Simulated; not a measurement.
# BaZrO3 (Pm-3m): the dielectric response by several routes

Aim: the electronic dielectric constant of BaZrO3 (Pm-3m) by perturbation theory and the RPA step of G0W0.

Main program and level: unnamed code; linear response on PBE, plane waves, PAW.

## 1. Set-up

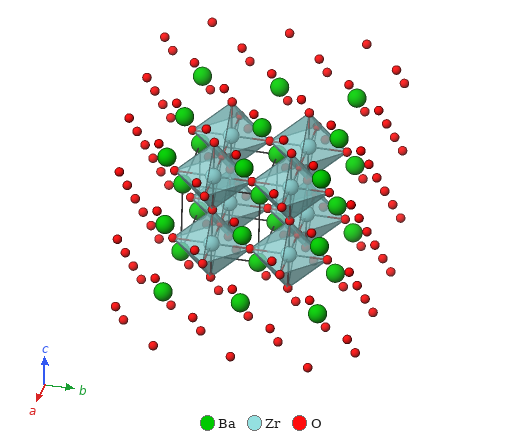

Start, viewed slightly off an axis; barium green, zirconium light teal, oxygen red. 2×2×2 cells are drawn. Some periodic images of atoms are drawn too.

As a file:

```cif
data_structure
_symmetry_space_group_name_H-M 'P 1'
_symmetry_Int_Tables_number 1
_cell_length_a 4.1913
_cell_length_b 4.1913
_cell_length_c 4.1913
_cell_angle_alpha 90.000
_cell_angle_beta 90.000
_cell_angle_gamma 90.000
_cell_volume 73.63
loop_
_atom_site_label
_atom_site_type_symbol
_atom_site_fract_x
_atom_site_fract_y
_atom_site_fract_z
_atom_site_occupancy
Ba1 Ba 0.00000 0.00000 0.00000 1
Zr2 Zr 0.50000 0.50000 0.50000 1
O3 O 0.00000 0.50000 0.50000 1
O4 O 0.50000 0.00000 0.50000 1
O5 O 0.50000 0.50000 0.00000 1
```

The cell and positions come from the Crystallography Open Database and are kept as given unless a step says otherwise. Spin-orbit coupling is left out unless a step names it. The default PAW set here is soft_2. Its files were made with PBE.

## 2. Response to a homogeneous field

ε∞ sets how strongly the crystal screens. Perturbation theory gives it with local fields and without a sum over empty bands.

This step: dielectric response by perturbation theory, PBE, plane waves, PAW.

input.yaml reads:

```yaml
crystal:
  lattice:
    - [4.19134, 0.0, 0.0]
    - [0.0, 4.19134, 0.0]
    - [0.0, 0.0, 4.19134]
  atoms:
    - { symbol: Ba, position: [0.0, 0.0, 0.0] }
    - { symbol: Zr, position: [0.5, 0.5, 0.5] }
    - { symbol: O, position: [0.0, 0.5, 0.5] }
    - { symbol: O, position: [0.5, 0.0, 0.5] }
    - { symbol: O, position: [0.5, 0.5, 0.0] }
kpoints:
  mp_grid: { grid: [6, 6, 6] }
hamiltonian:
  xc: pbe
scf:
  occupations: { method: fixed }
dielectric: {}
```

Started as:

```console
$ dft run input.yaml --threads 3 --pin off --max-ram 64512MiB --backend cuda --events-out ev --progress --plain --runs-dir out --devices 1 --max-vram 24GiB  # rebuilt from the run's record
```

Numbers of over 12 decimals in the logs are rounded to 6 here.

The program printed:

```text
GPUs: using 1 of 1 available (devices: 1).
Engine: dft, x86_64-unknown-linux-gnu
Pseudopotentials: kind: paw
Pseudopotential: Ba, paw, valence charge 10, recommended cutoff 420 eV (normal), Ba.paw
Pseudopotential: Zr, paw, valence charge 12, recommended cutoff 420 eV (normal), Zr.paw
Pseudopotential: O, paw, valence charge 6, recommended cutoff 420 eV (normal), O.paw
Functional definition: PBE
  parameter kappa = 0.804
  parameter beta = 0.066725
  exchange = pbe_x(kappa = kappa, mu = beta*pi^2/3)
  correlation = pbe_c(beta = beta)
device memory: the entry about to start is reckoned to put 1.5 GiB on a device that reports 73.5 GiB free (of which the cap on the GPU budget leaves the run 24.0 GiB)
GPU FFT provider: cuFFT
GPU libraries: cuBLAS 13.8.1, cuFFT 12.4.0, cuSOLVER 12.3.2
Crystal: 5 atoms, lattice volume = 73.631 Å³
Basis set: ecut = 420 eV, 1419 PW (Γ), exchange–correlation on 60×60×60 points (8 copies of the dense FFT grid, shifted against one another)
Bands: 25, of which v1, the nominal top of the filled ones, is band 20 counted from 1 (19 counted from 0)
Symmetry: 48 space group operations
k-points: 40 of 216 (irreducible under 8 space group operations, time reversal used)
Non-local potential: Ba, projectors of the file, l = 0: 3, l = 1: 2, l = 2: 2, l = 3: 2
Non-local potential: Zr, projectors of the file, l = 0: 3, l = 1: 2, l = 2: 2, l = 3: 2
Non-local potential: O, projectors of the file, l = 0: 2, l = 1: 2, l = 2: 1
PAW form: soft (Blöchl's): semilocal exchange-correlation on the pseudo side does not see the compensation charge
PAW one-centre angular grid: Ba, 194 points (default); XC on 64 Gauss nodes
PAW one-centre angular grid: Zr, 590 points (default); XC on 64 Gauss nodes
PAW one-centre angular grid: O, 110 points (default); XC on 64 Gauss nodes
Initial density: superposition of atomic densities (neutral atoms: chi_scale 0, normalization atom), corrected by the library's trained network
Initial wavefunctions: pseudopotential atomic-orbital guess
GPU buffer pool allocated for 27000 grid points (all kernels)
GPU transforms: local potential and band sums: pruned to the plane-wave sphere, on 30×30×30
Functional: x = pbe(κ = 0.804, μ = 0.219515), c = pbe(β = 0.066725)
SCF iter   1: F=—  HF=-11844.670408 eV  |F-HF|=—  |Δ(HF+E_count)|=         —  Δρ=8.36e-4  dr2=2.19e-4  ethr=1.77e-3  ⟨swp⟩=4.1  Hψ=4365  notcnv=0  defer=86
preconditioner: auto → Resta (q_TF=auto, 2.464 Å⁻¹)  ε∞=3.7  [insulator: Δε(μ)=3.227 eV  Ē_g=16.140 eV  n_scr=18 (ndim 8)  ℏωp=26.7 eV  f_vac=0.000  ε∞_Penn≈3.7]
SCF iter   2: F=—  HF=-11844.670567 eV  |F-HF|=—  |Δ(HF+E_count)|=   1.59e-4  Δρ=3.98e-4  dr2=3.95e-5  ethr=5.48e-7  ⟨swp⟩=2.6  Hψ=2317  notcnv=0  defer=112
SCF iter   3: F=—  HF=-11844.670698 eV  |F-HF|=—  |Δ(HF+E_count)|=   1.30e-4  Δρ=1.65e-4  dr2=1.30e-5  ethr=9.88e-8  ⟨swp⟩=2.0  Hψ=1615  notcnv=0  defer=104
SCF iter   4: F=—  HF=-11844.670694 eV  |F-HF|=—  |Δ(HF+E_count)|=   3.45e-6  Δρ=8.62e-5  dr2=3.72e-6  ethr=3.25e-8  ⟨swp⟩=2.0  Hψ=1560  notcnv=0  defer=70
SCF iter   5: F=—  HF=-11844.670693 eV  |F-HF|=—  |Δ(HF+E_count)|=   1.23e-6  Δρ=2.04e-5  dr2=1.72e-7  ethr=9.30e-9  ⟨swp⟩=2.0  Hψ=1328  notcnv=0  defer=57
SCF iter   6: F=—  HF=-11844.670693 eV  |F-HF|=—  |Δ(HF+E_count)|=   7.93e-8  Δρ=3.70e-6  dr2=5.94e-9  ethr=4.31e-10  ⟨swp⟩=2.3  Hψ=1749  notcnv=0  defer=57
SCF iter   7: F=—  HF=-11844.670693 eV  |F-HF|=—  |Δ(HF+E_count)|=   3.93e-9  Δρ=9.66e-7  dr2=7.71e-10  ethr=1.49e-11  ⟨swp⟩=2.1  Hψ=1487  notcnv=0  defer=57
SCF iter   8: F=-11844.670693 eV  HF=-11844.670693 eV  |F-HF|=2.91e-11  |Δ(HF+E_count)|=  7.64e-11  Δρ=2.17e-7  dr2=3.90e-11  ethr=1.00e-12  ⟨swp⟩=8.5  Hψ=5015  notcnv=0
SCF 1 converged in 8 iterations: F = -11844.670693 eV  dr2 = 3.90e-11
  greatest PAW one-centre occupation: 0.995 electrons in one spin orbital (limit 2), on the Zr atom at site 1 (counted from 0), in its partial waves of l = 0
the response reads at least the filled bands of the reference SCF and the lowest empty band at each k-point, and that SCF's band table does not vouch for those bands. The notice of the band table in this run's record says why
device memory: the entry about to start is reckoned to put 0.1 GiB on a device that reports 73.5 GiB free (of which the cap on the GPU budget leaves the run 24.0 GiB)
device memory: the entry about to start is reckoned to put 1.0 GiB on a device that reports 73.5 GiB free (of which the cap on the GPU budget leaves the run 24.0 GiB)
DFPT response loops at Γ: preconditioner auto → none (the input reference at scf.mixing.eps_inf says where Resta's filter doesn't serve); β = 0.50; Broyden in place of MSR1
── the response to a field inside a basis, on 6×6×6 k-points: an SCF that follows is theirs, and a resumed run solves both again ──
device memory: the entry about to start is reckoned to put 0.2 GiB on a device that reports 67.8 GiB free (of which the cap on the GPU budget leaves the run 24.0 GiB)
GPU FFT provider: cuFFT
GPU libraries: cuBLAS 13.8.1, cuFFT 12.4.0, cuSOLVER 12.3.2
Bands: 21, of which v1, the nominal top of the filled ones, is band 20 counted from 1 (19 counted from 0)
k-points: 10 of 216
Initial density: handed on by an earlier stage of this run
Initial wavefunctions: pseudopotential atomic-orbital guess (no wavefunctions were taken with the density)
GPU buffer pool allocated for 27000 grid points (all kernels)
GPU transforms: band sums: pruned to the plane-wave sphere, on 30×30×30
Eigensolver: Dense (10 Hₖ)
SCF iter   1: F=—  HF=-11844.669489 eV  |F-HF|=—  |Δ(HF+E_count)|=         —  Δρ=4.38e-4  dr2=2.51e-5  ethr=1.00e-1
preconditioner: auto → Resta (q_TF=auto, 2.464 Å⁻¹)  ε∞=4.1  [insulator: Δε(μ)=3.618 eV  Ē_g=15.065 eV  n_scr=18 (ndim 8)  ℏωp=26.7 eV  f_vac=0.000  ε∞_Penn≈4.1]
SCF iter   2: F=—  HF=-11844.669494 eV  |F-HF|=—  |Δ(HF+E_count)|=   4.74e-6  Δρ=1.97e-4  dr2=9.64e-6  ethr=6.28e-8
SCF iter   3: F=—  HF=-11844.669496 eV  |F-HF|=—  |Δ(HF+E_count)|=   2.07e-6  Δρ=9.35e-5  dr2=1.02e-6  ethr=2.41e-8
SCF iter   4: F=-11844.669496 eV  HF=-11844.669496 eV  |F-HF|=3.13e-9  |Δ(HF+E_count)|=   6.74e-7  Δρ=4.34e-6  dr2=1.21e-8  ethr=2.54e-9
SCF 1 converged in 4 iterations: F = -11844.669496 eV  dr2 = 1.21e-8
device memory: the entry about to start is reckoned to put 0.1 GiB on a device that reports 67.1 GiB free (of which the cap on the GPU budget leaves the run 24.0 GiB)
device memory: the entry about to start is reckoned to put 1.3 GiB on a device that reports 67.1 GiB free (of which the cap on the GPU budget leaves the run 23.9 GiB)
DFPT response loops at Γ: mixed as the last ones told, above
SCF converged after 8 iterations
Free energy (F): -11844.670693 eV
Harris-Foulkes:  -11844.670693 eV  (|F-HF|=2.91e-11)
Internal energy: -11844.670693 eV  (E = F + TS)
E sigma→0 (E₀):  -11844.670693 eV
Fermi energy:    9.830157 eV
--- Per-component energies (eV) ---
  E_band       = -90.944118
  E_kinetic    = 1034.033221
  E_local      = -1940.227591  (includes V_loc(G=0)·N_el)
  E_nonlocal   = 275.968692
  E_hartree    = 688.072619
  E_xc         = -556.324497
  E_vxc        = -615.812691  (∫ρ·V_xc dr)
  E_paw        = -8652.423511  (= ΣΔE_a)
  E_vpaw       = -221.058165  (= ΣTr[D̂ρ^β])
  E_aug_tail   = 0.007365  (compensation charges beyond the density's cutoff)
  E_ewald      = -2693.776990
  E_smearing   = -0.000000  (= −TS)
  E_closure    = -0.000000  (closes the sum)
  Σ components = -11844.670693   (vs F -11844.670693, Δ=0.00e0)
--- Band table (eV; the first three rows and the last of 40) ---
  k-point 0: bands = [... 16 lower, 8.8320, 9.6343, 9.6343, 9.6343, 13.0704, 13.0704, 13.0704, 14.5806, ... 1 higher]
  k-point 1: bands = [... 16 lower, 8.6511, 8.9892, 9.5482, 9.5482, 13.1518, 13.6670, 13.6670, 14.9942, ... 1 higher]
  k-point 2: bands = [... 16 lower, 8.3048, 8.3346, 9.4411, 9.4411, 13.3338, 14.8665, 14.8665, 15.8603, ... 1 higher]
  k-point 39: bands = [... 16 lower, 7.3381, 9.8302, 9.8302, 9.8302, 15.9004, 15.9004, 15.9004, 16.8293, ... 1 higher]
--- Dielectric response (ions clamped): 3 representative field directions + reference, inside a basis on a mesh of 216 k-points (Σ response iterations 15) ---
  ε∞ (high-frequency dielectric tensor):
        4.863047     0.000000     0.000000
        0.000000     4.863047     0.000000
        0.000000     0.000000     4.863047
  Born effective charges Z* (e; rows j = field, columns β = displacement):
    site 0:
         2.75291   -0.00000   -0.00000
        -0.00000    2.75291    0.00000
         0.00000    0.00000    2.75291
    site 1:
         6.10398   -0.00000   -0.00000
        -0.00000    6.10398    0.00000
         0.00000    0.00000    6.10398
    site 2:
        -4.82418    0.00000   -0.00000
         0.00000   -2.01635    0.00000
         0.00000    0.00000   -2.01635
    site 3:
        -2.01635   -0.00000   -0.00000
        -0.00000   -4.82418   -0.00000
         0.00000   -0.00000   -2.01635
    site 4:
        -2.01635    0.00000    0.00000
        -0.00000   -2.01635    0.00000
         0.00000    0.00000   -4.82418
  Z* charge neutrality: 1.096e-2 e pre-enforcement
  solved inside a basis spanned on kpoints, on 6×6×6 k-points, its susceptibility summed on 10×10×10: ε∞ is read to err by 1.6e-2, Z* by 3.4e-2 e (field_mesh: kpoints solves on kpoints); Z* is corrected for what the basis lacks
```

Elapsed: 8.8 s, on 1 × NVIDIA H100 80GB HBM3 (shared by 3 runs) with 3 threads of AMD EPYC 7R13 (Zen 3), shared host; peak memory 1.4 GiB.

Numbers from this step:

```yaml
stated_error_of_eps_infinity: 0.016
```

One over ε∞ averages 0.21, somewhat under the quarter of exact exchange in PBE0.

High-frequency dielectric tensor:

```
4.86 0.00 0.00
0.00 4.86 0.00
0.00 0.00 4.86
```

Born effective charge (e), principal values of the symmetric part by kind of site:

| atom | atoms with these values | low | middle | high | mean |
| --- | --- | --- | --- | --- | --- |
| Ba1 | 1 | 2.75 | 2.75 | 2.75 | 2.75 |
| Zr2 | 1 | 6.10 | 6.10 | 6.10 | 6.10 |
| O3 | 3 | -4.82 | -2.02 | -2.02 | -2.95 |

In full for O3:

```
-4.82  0.00  0.00
 0.00 -2.02  0.00
 0.00  0.00 -2.02
```

## 3. RPA screening from the G0W0 run

G0W0 replaces the xc potential by the self-energy, built once from these orbitals. Only a window of levels is corrected, while the sums run over the empty bands that the input names.

This step: G0W0 on PBE, plane waves, PAW.

input.yaml, the sections that differ from step 2:

```yaml
kpoints:
  mp_grid: { grid: [4, 4, 4] }
gw:
  n_empty_bands: 472
  ecut_chi: 200.0
  qp_bands: [v2, c2]
  qp_kpoints: band_edges
  screening: { model: contour_deformation }
# crystal, hamiltonian, scf: as in step 2
# dielectric: removed
```

The program printed:

```text
GPUs: using 1 of 1 available (devices: 1).
[...]
GPU FFT provider: cuFFT
GPU libraries: cuBLAS 13.8.1, cuFFT 12.4.0, cuSOLVER 12.3.2
Crystal: 5 atoms, lattice volume = 73.631 Å³
Basis set: ecut = 420 eV, 1419 PW (Γ)
Bands: 25, of which v1, the nominal top of the filled ones, is band 20 counted from 1 (19 counted from 0)
Symmetry: 48 space group operations
[...]
k-points: 10 of 64
[...]
1    22     14.2512   -11.1355    -4.9431   -16.9231  0.7939    15.1039    15.0957  root
[...]
9    19      9.8328   -25.4957     4.3108   -20.4220  0.7417     9.0616     9.0698  root
     9    20      9.8328   -25.4957     4.3108   -20.4220  0.7417     9.0616     9.0698  root
     9    21     15.9012    -7.5861    -4.4779   -12.6896  0.8267    16.5305    16.5269  root
     9    22     15.9012    -7.5861    -4.4779   -12.6896  0.8267    16.5305    16.5269  root
[key lines of the parts left out:]
SCF converged after 6 iterations
Free energy (F): -11844.660692 eV
Fermi energy:    9.832809 eV
```

Run time: 13 s. Hardware: 1 × NVIDIA H100 80GB HBM3 (shared by 3 runs) with 3 threads; peak memory 1.6 GiB.

This step gave:

* bands summed: 492
* RPA ε∞ on this mesh (eigenvalues): 4.734, 4.734, 4.734
* plane waves in the screening matrix: 461
* G0W0 gap on the mesh: 4.728 eV
* k of the valence top: -0.5, -0.5, -0.5
* k of the conduction bottom: 0, 0, 0
* starting gap on the mesh: 3.234 eV
* least direct G0W0 gap on the computed points: 4.978 eV

The gap on the mesh goes from 3.23 eV to 4.73 eV, a correction of +1.49 eV. Between the two edge states, bare exchange in place of the xc potential would open the gap by 10.68 eV, and correlation takes back 9.19 eV.

Mean over the mesh in bins of 0.25 1/Å. Table of static inverse dielectric function, diagonal by length of q+G:

| length of q+G (Å⁻¹) | static inverse dielectric function, diagonal |
| --- | --- |
| 0.37 | 0.248 |
| 0.78 | 0.323 |
| 1.04 | 0.383 |
| 1.51 | 0.498 |
| 1.99 | 0.605 |
| 2.25 | 0.657 |
| 2.74 | 0.742 |
| 3.26 | 0.808 |
| 3.50 | 0.831 |
| 4.00 | 0.870 |
| 4.25 | 0.887 |
| 4.75 | 0.913 |
| 5.26 | 0.936 |
| 5.50 | 0.945 |
| 6.00 | 0.960 |
| 6.49 | 0.971 |
| 6.74 | 0.976 |
| 7.18 | 0.983 |

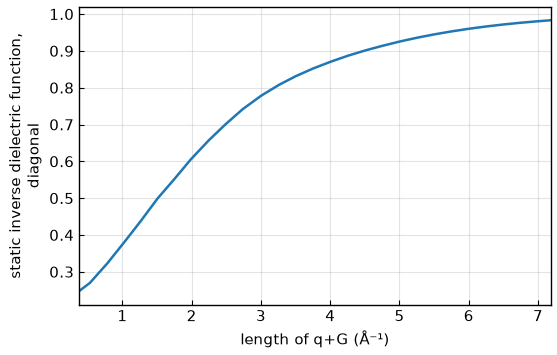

Static inverse dielectric function, diagonal, plotted against length of q+G.

## 4. The values together

Times are wall times on 1 × NVIDIA H100 80GB HBM3 (shared by 3 runs) with 3 threads of AMD EPYC 7R13 (Zen 3), shared host, good to a factor of about two.

| method | mesh | ε∞, low | middle | high | mean | time |
| --- | --- | --- | --- | --- | --- | --- |
| perturbation theory (local fields and xc kernel) | 6×6×6 (response on 216 points) | 4.86 | 4.86 | 4.86 | 4.86 | 8.8 s |
| RPA with local fields, on the GW mesh | 4×4×4 | 4.73 | 4.73 | 4.73 | 4.73 | 13 s |

## 5. Results

* perturbation theory (local fields and xc kernel): 4.86, 4.86, 4.86
* RPA with local fields, on the GW mesh: 4.73, 4.73, 4.73

Mean Born effective charge: Ba1 2.75, Zr2 6.10, O3 -2.95 e. The RPA values on the 4×4×4 mesh average 0.97 times those of perturbation theory (means 4.73 and 4.86). Without the xc kernel RPA should lie a little lower, and the mean does, by little. PBE usually puts the gap too low, which tends to raise ε∞. Ions are clamped, so the lattice part of the static constant is not in these numbers.

[Paths, hosts, dates, memory and timing lines, banners, echoed tables and standing remarks are left out of the program output.]

[Logs are printed without paths, hosts, clocks, repeated set-up lines and the standing remarks that a program may print on its own settings, such as how far it seeks lower states.]

[Runs of the session that timed out or met a known fault of the program may be left out.]

[Cells called generated may have been cut or substituted from an entry of the Crystallography Open Database or the Materials Project.]

[Hosts, paths, dates, database ids (printed as entryN), source tags and the programs' standing remarks are cut or masked in the printed files.]
